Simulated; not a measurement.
# K7RbCl8 (K on 88 % of the Rb sites, one arrangement): spectral function in the small cell's zone

Aim: the bands of K7RbCl8 (K on 88 % of the Rb sites, one arrangement) unfolded onto the small cell's zone, to see what the second element does to them.

Program: an electronic-structure code. Level of theory: DFT, LDA, plane-wave PAW, default files, scalar-relativistic. Results are calculated unless marked as measured.

The structure was built from a prototype and need not be the compound's stable phase.

### Step 1. The structure

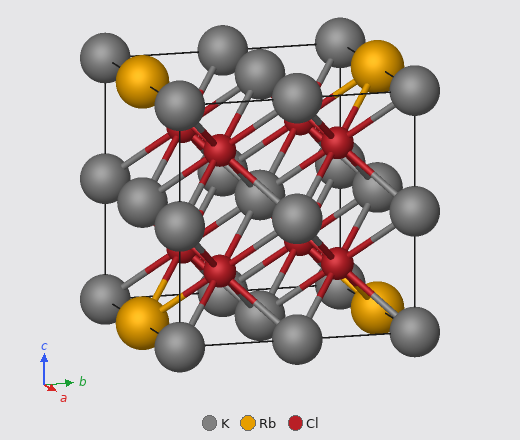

Start, viewed slightly off an axis; potassium grey, rubidium orange, chlorine red. Some periodic images of atoms are drawn too.

### Step 2. Relaxing the atoms

Atoms near a foreign or missing neighbour move off the ideal sites, so they are relaxed first.

Input file input.yaml:

```yaml
crystal:
  lattice:
    - [7.2945, 0.0, 0.0]
    - [0.0, 7.2945, 0.0]
    - [0.0, 0.0, 7.2945]
  atoms:
    - { symbol: K, position: [0.0, 0.0, 0.0] }
    - { symbol: K, position: [0.0, 0.0, 0.5] }
    - { symbol: K, position: [0.0, 0.5, 0.0] }
    - { symbol: K, position: [0.0, 0.5, 0.5] }
    - { symbol: Rb, position: [0.5, 0.0, 0.0] }
    - { symbol: K, position: [0.5, 0.0, 0.5] }
    - { symbol: K, position: [0.5, 0.5, 0.0] }
    - { symbol: K, position: [0.5, 0.5, 0.5] }
    - { symbol: Cl, position: [0.25, 0.25, 0.25] }
    - { symbol: Cl, position: [0.25, 0.25, 0.75] }
    - { symbol: Cl, position: [0.25, 0.75, 0.25] }
    - { symbol: Cl, position: [0.25, 0.75, 0.75] }
    - { symbol: Cl, position: [0.75, 0.25, 0.25] }
    - { symbol: Cl, position: [0.75, 0.25, 0.75] }
    - { symbol: Cl, position: [0.75, 0.75, 0.25] }
    - { symbol: Cl, position: [0.75, 0.75, 0.75] }
kpoints:
  mp_grid: { grid: [4, 4, 4] }
scf:
  occupations: { method: fermi_dirac, width: 0.02 }
  n_extra_bands: 13
hamiltonian:
  xc: lda
  pseudopotentials: { kind: paw }
output:
  forces: true
relax:
  f_tol: 0.04
  max_steps: 40
```

Started as:

```sh
> dft run input.yaml --threads 8 --pin off --max-ram 12288MiB --backend cpu --events-out ev --progress --plain --runs-dir out
```

Numbers of over 12 decimals in the logs are rounded to 6 here.

The program printed:

```text
scf.n_extra_bands = 13 over 64 filled bands (N_el = 128.0): the run solves 77 bands
Engine: dft, x86_64-unknown-linux-gnu
Pseudopotentials: kind: paw
Pseudopotential: K, paw, valence charge 9, recommended cutoff 420 eV (normal), K.paw
Pseudopotential: Rb, paw, valence charge 9, recommended cutoff 420 eV (normal), Rb.paw
Pseudopotential: Cl, paw, valence charge 7, recommended cutoff 420 eV (normal), Cl.paw
Functional definition: SPW92
  exchange = slater_x
  correlation = pw_c
Crystal: 16 atoms, lattice volume = 388.138 Å³
Basis set: ecut = 420 eV, 7521 PW (Γ)
Bands: 77, of which v1, the nominal top of the filled ones, is band 64 counted from 1 (63 counted from 0)
Symmetry: 48 space group operations
Space group: Pm-3m (ITA 221), of the structure as read, at distance tolerance 7.3e-5 Å
k-points: 10 of 64
Non-local potential: K, projectors of the file, l = 0: 3, l = 1: 2, l = 2: 2
Non-local potential: Rb, projectors of the file, l = 0: 3, l = 1: 2, l = 2: 2
Non-local potential: Cl, projectors of the file, l = 0: 2, l = 1: 2, l = 2: 2
PAW form: soft (Blöchl's): semilocal exchange-correlation on the pseudo side does not see the compensation charge
PAW frozen core: K, regenerated for the run's functional, and the local potential with it (the file was generated under x = pbe(κ = 0.804, μ = 0.219515), c = pbe(β = 0.066725))
PAW frozen core: Rb, regenerated for the run's functional, and the local potential with it (the file was generated under x = pbe(κ = 0.804, μ = 0.219515), c = pbe(β = 0.066725))
PAW frozen core: Cl, regenerated for the run's functional, and the local potential with it (the file was generated under x = pbe(κ = 0.804, μ = 0.219515), c = pbe(β = 0.066725))
PAW one-centre angular grid: K, 110 points (default); XC on 64 Gauss nodes
PAW one-centre angular grid: Rb, 110 points (default); XC on 64 Gauss nodes
PAW one-centre angular grid: Cl, 110 points (default); XC on 64 Gauss nodes
Initial density: superposition of atomic densities (neutral atoms: chi_scale 0, normalization atom), corrected by the library's trained network
Initial wavefunctions: pseudopotential atomic-orbital guess
Functional: x = slater, c = lda
SCF iter   1: F=—  HF=-22028.372276 eV  |F-HF|=—  |Δ(HF+E_count)|=         —  Δρ=7.43e-3  dr2=2.12e-1  ethr=1.77e-3  ⟨swp⟩=12.2  Hψ=4072  notcnv=0
preconditioner: auto → Resta (q_TF=auto, 2.268 Å⁻¹)  ε∞=3.0  [insulator: Δε(μ)=5.009 eV  Ē_g=13.988 eV  σ=0.020 eV  W_gap=1.00  n_scr=80 (ndim 8)  ℏωp=19.9 eV  f_vac=0.000  D(μ)=0.00/eV (n_scr^D=0)  ε∞_Penn≈3.0]
SCF iter   2: F=—  HF=-22028.313761 eV  |F-HF|=—  |Δ(HF+E_count)|=   5.85e-2  Δρ=3.66e-3  dr2=3.82e-2  ethr=1.65e-4  ⟨swp⟩=2.3  Hψ=1198  notcnv=0  defer=55
SCF iter   3: F=—  HF=-22028.302163 eV  |F-HF|=—  |Δ(HF+E_count)|=   1.16e-2  Δρ=7.30e-4  dr2=1.68e-3  ethr=2.99e-5  ⟨swp⟩=2.1  Hψ=1018  notcnv=0  defer=55
SCF iter   4: F=—  HF=-22028.301983 eV  |F-HF|=—  |Δ(HF+E_count)|=   1.80e-4  Δρ=1.08e-4  dr2=2.94e-5  ethr=1.31e-6  ⟨swp⟩=2.4  Hψ=1268  notcnv=0  defer=55
iter 5 did not close the SCF: its close was put off for the readings that it lacked (scf_convergence_deferred on its scf_iter line)
SCF iter   5: F=-22028.302001 eV  HF=-22028.302001 eV  |F-HF|=9.91e-8  |Δ(HF+E_count)|=   1.78e-5  Δρ=2.18e-5  dr2=1.67e-6  ethr=2.30e-8  ⟨swp⟩=2.7  Hψ=1272  notcnv=0  defer=55
SCF iter   6: F=-22028.302001 eV  HF=-22028.302001 eV  |F-HF|=1.47e-8  |Δ(HF+E_count)|=   3.37e-7  Δρ=3.57e-6  dr2=4.70e-8  ethr=1.30e-9  ⟨swp⟩=1.2  Hψ=2297  notcnv=0
SCF 1 converged in 6 iterations: F = -22028.302001 eV  dr2 = 4.70e-8
  greatest PAW one-centre occupation: 0.985 electrons in one spin orbital (limit 2), on the K atom at site 3 (counted from 0), in its partial waves of l = 0
relax step   1: F+E_penalty+E_count = -22028.30200123 eV  Δ(F+E_penalty+E_count) = +0.000e0 eV  max|allowed force component| = 8.081e-2 eV/Å  Δτ_max = 0.0000 Å  (6 SCF iters, dr2 threshold 4.00e-5 eV, accepted)
Initial density: handed on by an earlier stage of this run
Initial wavefunctions: those handed on with the density
iter 1 solved again at ethr=1.34e-5 eV; its pass at ethr=3.10e-3 eV (dr2=1.71e-2 eV) is discarded
SCF iter   1: F=—  HF=-22028.324964 eV  |F-HF|=—  |Δ(HF+E_count)|=         —  Δρ=1.73e-3  dr2=1.97e-2  ethr=1.34e-5  ⟨swp⟩=2.7  Hψ=2225  notcnv=0  defer=53
preconditioner: auto → Resta (q_TF=auto, 2.268 Å⁻¹)  ε∞=3.0  [insulator: Δε(μ)=5.126 eV  Ē_g=14.060 eV  σ=0.020 eV  W_gap=1.00  n_scr=80 (ndim 8)  ℏωp=19.9 eV  f_vac=0.000  D(μ)=0.00/eV (n_scr^D=0)  ε∞_Penn≈3.0]
SCF iter   2: F=—  HF=-22028.319645 eV  |F-HF|=—  |Δ(HF+E_count)|=   5.32e-3  Δρ=7.03e-4  dr2=1.59e-3  ethr=1.34e-5  ⟨swp⟩=2.1  Hψ=994  notcnv=0  defer=53
SCF iter   3: F=—  HF=-22028.319228 eV  |F-HF|=—  |Δ(HF+E_count)|=   4.16e-4  Δρ=2.03e-4  dr2=6.35e-5  ethr=1.24e-6  ⟨swp⟩=2.0  Hψ=962  notcnv=0  defer=53
SCF iter   4: F=—  HF=-22028.318291 eV  |F-HF|=—  |Δ(HF+E_count)|=   9.37e-4  Δρ=1.47e-5  dr2=1.41e-6  ethr=4.96e-8  ⟨swp⟩=2.0  Hψ=771  notcnv=0  defer=53
SCF iter   5: F=-22028.318291 eV  HF=-22028.318291 eV  |F-HF|=5.96e-9  |Δ(HF+E_count)|=   3.22e-7  Δρ=2.97e-6  dr2=1.79e-8  ethr=7.81e-11  ⟨swp⟩=5.0  Hψ=2811  notcnv=0
SCF 2 converged in 5 iterations: F = -22028.318291 eV  dr2 = 1.79e-8
relax step   2: F+E_penalty+E_count = -22028.31829064 eV  Δ(F+E_penalty+E_count) = -1.629e-2 eV  max|allowed force component| = 2.135e-2 eV/Å  Δτ_max = 0.0396 Å  (5 SCF iters, accepted)
SCF converged after 5 iterations
Free energy (F): -22028.318291 eV
Harris-Foulkes:  -22028.318291 eV  (|F-HF|=5.96e-9)
Internal energy: -22028.318291 eV  (E = F + TS)
E sigma→0 (E₀):  -22028.318291 eV
Fermi energy:    5.951375 eV
--- Per-component energies (eV) ---
  E_band       = -770.886596
  E_kinetic    = 3270.781752
  E_local      = -5474.998133  (includes V_loc(G=0)·N_el)
  E_nonlocal   = 527.229733
  E_hartree    = 1705.084832
  E_xc         = -1916.392185
  E_vxc        = -2264.765242  (∫ρ·V_xc dr)
  E_paw        = -12724.682558  (= ΣΔE_a)
  E_vpaw       = -239.305555  (= ΣTr[D̂ρ^β])
  E_aug_tail   = 0.000758  (compensation charges beyond the density's cutoff)
  E_ewald      = -7418.940183
  E_core_change = 3.597693  (= ΣΔE_core)
  E_smearing   = -0.000000  (= −TS)
  E_closure    = 0.000000  (closes the sum)
  Σ components = -22028.318291   (vs F -22028.318291, Δ=0.00e0)
--- Forces (eV/Å), atoms counted from 1 ---
  atom   1  K      0.00000000     0.00000000    -0.00000000
  atom   2  K      0.00000000     0.00000000     0.00000000
  atom   3  K      0.00000000    -0.00000000     0.00000000
  atom   4  K     -0.00000000    -0.00000000     0.00000000
  atom   5  Rb     0.00000000     0.00000000     0.00000000
  atom   6  K      0.00000000     0.00000000     0.00000000
  atom   7  K      0.00000000     0.00000000     0.00000000
  atom   8  K      0.00000000     0.00000000     0.00000000
  atom   9  Cl     0.02134852    -0.02134852    -0.02134852
  atom  10  Cl     0.02134852    -0.02134852     0.02134852
  atom  11  Cl     0.02134852     0.02134852    -0.02134852
  atom  12  Cl     0.02134852     0.02134852     0.02134852
  atom  13  Cl    -0.02134852    -0.02134852    -0.02134852
  atom  14  Cl    -0.02134852    -0.02134852     0.02134852
  atom  15  Cl    -0.02134852     0.02134852    -0.02134852
  atom  16  Cl    -0.02134852     0.02134852     0.02134852
  max |Σ_I F_I| component: 1.39e-17 eV/Å
--- Relaxed structure (2 steps of the walk, 2 accepted, 0 SCFs on fresh bases) ---
  F+E_penalty+E_count = -22028.31829064 eV   max|allowed force component| = 2.135e-2 eV/Å
  atoms:
    - { symbol: K, position: [1.783593950212633e-19, 0.0, 0] }
    - { symbol: K, position: [1.7835939502126331e-19, 0.0, 0.5] }
    - { symbol: K, position: [1.7835939502126331e-19, 0.5, 0.0] }
    - { symbol: K, position: [1.7835939502126331e-19, 0.5, 0.5] }
    - { symbol: Rb, position: [0.5, 0.0, 0] }
    - { symbol: K, position: [0.5, 0, 0.5] }
    - { symbol: K, position: [0.5, 0.5, 0] }
    - { symbol: K, position: [0.5, 0.5, 0.5] }
    - { symbol: Cl, position: [0.246864, 0.253136, 0.253136] }
    - { symbol: Cl, position: [0.246864, 0.253136, 0.746864] }
    - { symbol: Cl, position: [0.246864, 0.746864, 0.253136] }
    - { symbol: Cl, position: [0.246864, 0.746864, 0.746864] }
    - { symbol: Cl, position: [0.753136, 0.253136, 0.253136] }
    - { symbol: Cl, position: [0.753136, 0.253136, 0.746864] }
    - { symbol: Cl, position: [0.753136, 0.746864, 0.253136] }
    - { symbol: Cl, position: [0.753136, 0.746864, 0.746864] }
```

Elapsed: 3.4 s, on 8 threads of AMD EPYC 7B13 (Zen 3), shared host; peak memory 1.6 GiB.

Step by step:

```tsv
step	energy less that of the first step (eV)	largest force component (eV/Å)
1	0.0000	0.0808
2	-0.0163	0.0213
```

The run keeps the 48 symmetry operations that it works with, so distortions that break them were not tested.

The atoms that moved most (Å):

```tsv
atom	dx	dy	dz	length
Cl16	0.023	-0.023	-0.023	0.040
Cl15	0.023	-0.023	0.023	0.040
Cl14	0.023	0.023	-0.023	0.040
Cl13	0.023	0.023	0.023	0.040
Cl12	-0.023	-0.023	-0.023	0.040
Cl11	-0.023	-0.023	0.023	0.040
Cl10	-0.023	0.023	-0.023	0.040
Cl9	-0.023	0.023	0.023	0.040
```

Numbers from this step:

```
free energy         : -22028.3183 eV
Fermi energy        : 5.951 eV
gap by band count   : 5.128 eV
symmetry operations : 48
```

The relaxation ends 1.0 meV an atom lower, with a largest force component of 0.021 eV/Å.

(Part 1 of 4 ends here.)

[Logs are printed without paths, hosts, clocks, repeated set-up lines and the standing remarks that a program may print on its own settings, such as how far it seeks lower states.]

[Hosts, paths, dates, database ids (printed as entryN), source tags and the programs' standing remarks are cut or masked in the printed files.]

[Maps of the electrostatic potential energy from the program leave out the sawtooth potential of an applied field or a dipole correction, so their vacuum need not be flat; work functions include it.]
